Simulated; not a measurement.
**Run report: Cr⁴⁺, atomic calculation**

Cr⁴⁺ (Z = 24, 20 electrons) in the configuration [Ar] 3d1 4p1 (high spin). Computed at this level: scalar-relativistic Kohn-Sham, r2SCAN, spin-polarised, spherical densities, finite nucleus (the in-house radial solver).

### Input file
```
Z 24
configuration [Ar] 3d1 4p1
relativity scalar-relativistic
functional r2scan,r2scan
spin polarised
nucleus finite rms 3.6452 fm
c 137.035999084
```

Energies in input and log are in hartree, lengths in bohr (the nuclear radius in fm).

Hardware: 1 CPU thread, shared host.

### Log
```
1s      1   1.0000        -219.61083197
2s      1   1.0000         -27.61824338
2p      1   3.0000         -23.59982373
3s      1   1.0000          -5.36639416
3p      1   3.0000          -4.23099956
3d      1   1.0000          -2.47835645
4p      1   1.0000          -1.36205949
1s      2   1.0000        -219.60697358
2s      2   1.0000         -27.58769812
2p      2   3.0000         -23.57378823
3s      2   1.0000          -5.29335466
3p      2   3.0000          -4.15700950
3d      2   0.0000          -2.39314028
4p      2   0.0000          -1.18921638
Etot -1046.0034862511777
Ekin 1056.833315800596
Encl -2444.0684072731515
Eh 387.83857787203976
Exc -46.606972650661945
err 1.2339398659087984e-06
it 12
```

### Orbitals

```
orbital  occupation  energy (eV)  ⟨r⟩ (bohr)  outer maximum (bohr)
  1s up           1      −5975.9     0.06357                0.0416
1s down           1      −5975.8     0.06357                0.0416
  2s up           1     −751.531      0.2924                 0.243
2s down           1     −750.700      0.2922                 0.243
  2p up           3     −642.184      0.2597                 0.198
2p down           3     −641.475      0.2595                 0.198
  3s up           1     −146.027      0.8619                 0.761
3s down           1     −144.040      0.8647                 0.763
  3p up           3     −115.131      0.8977                 0.775
3p down           3     −113.118      0.8996                 0.776
  3d up           1      −67.440      0.9703                 0.745
3d down           0      −65.121      0.9625                 0.747
  4p up           1      −37.064       2.393                  2.21
```

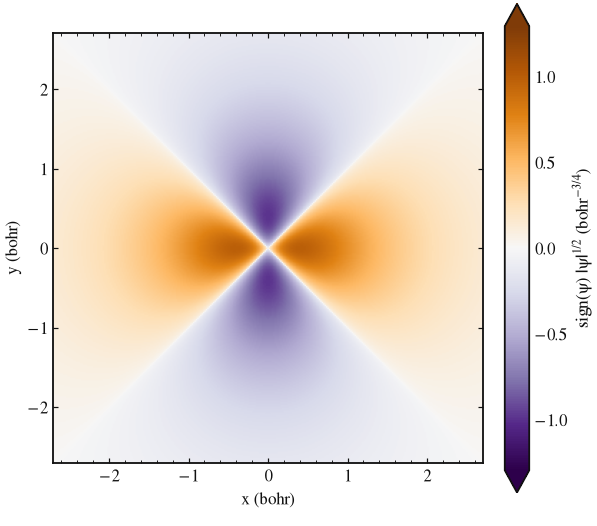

Figure 1. The 3d(x²−y²) orbital of up spin. In the xy plane through the nucleus, the colour gives the signed square root of ψ. The radial function comes from the spherical calculation and is multiplied by a real spherical harmonic; the overall sign is chosen so that the largest lobe of P(r) is positive; at the scalar-relativistic level it is the large component. It has two nodal planes at 45° to x and y and no radial node. The maximum of P² lies at 0.745 bohr, ⟨r⟩ = 0.970 bohr, 90 % of the charge lies within 1.57 bohr, and the eigenvalue is −67.4 eV, with 1 electron in the shell for this spin.

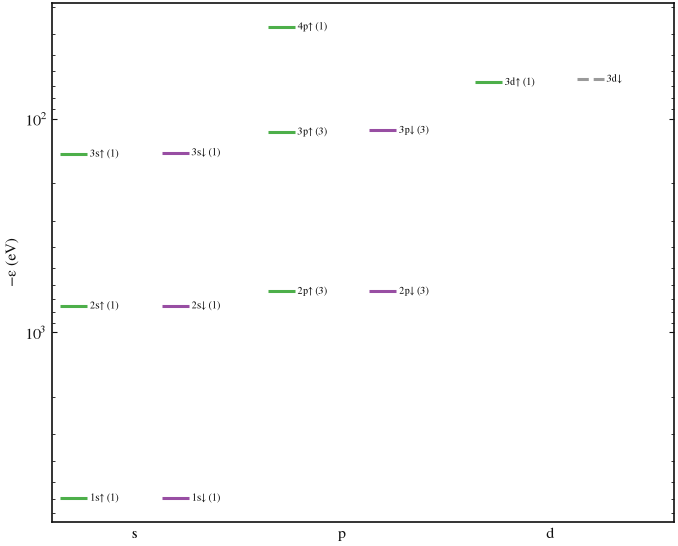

Figure 2. The occupied levels and a few empty ones, on a logarithmic scale of binding energy, are drawn by angular momentum (occupations in brackets, up spins at the left of each column and down spins at the right, empty levels dashed). The highest occupied level is 4p up at −37.1 eV. The highest 6 occupied levels, from the top down, are 4p up (−37.1 eV), 3d up (−67.4 eV), 3p down (−113.1 eV), 3p up (−115.1 eV), 3s down (−144.0 eV), 3s up (−146.0 eV). The lowest empty level drawn is 3d down at −65.1 eV. The largest exchange splitting (down less up) among the shells drawn in both spins is that of 3d, 2.32 eV. The order isn't aufbau: the empty 3d down level lies under the highest occupied one.

### Key numbers

```tsv
quantity	value
outcome	converged
total energy	−1046.0035 hartree
kinetic energy	1056.8333 hartree
electron–nucleus energy	−2444.0684 hartree
Hartree energy	387.838578 hartree
exchange–correlation energy	−46.606973 hartree
radius at density 0.001 e/bohr³	3.53 bohr
SCF iterations	12
```

Cost: the run behind this took 0.09 s of wall time on one thread (processor not recorded).
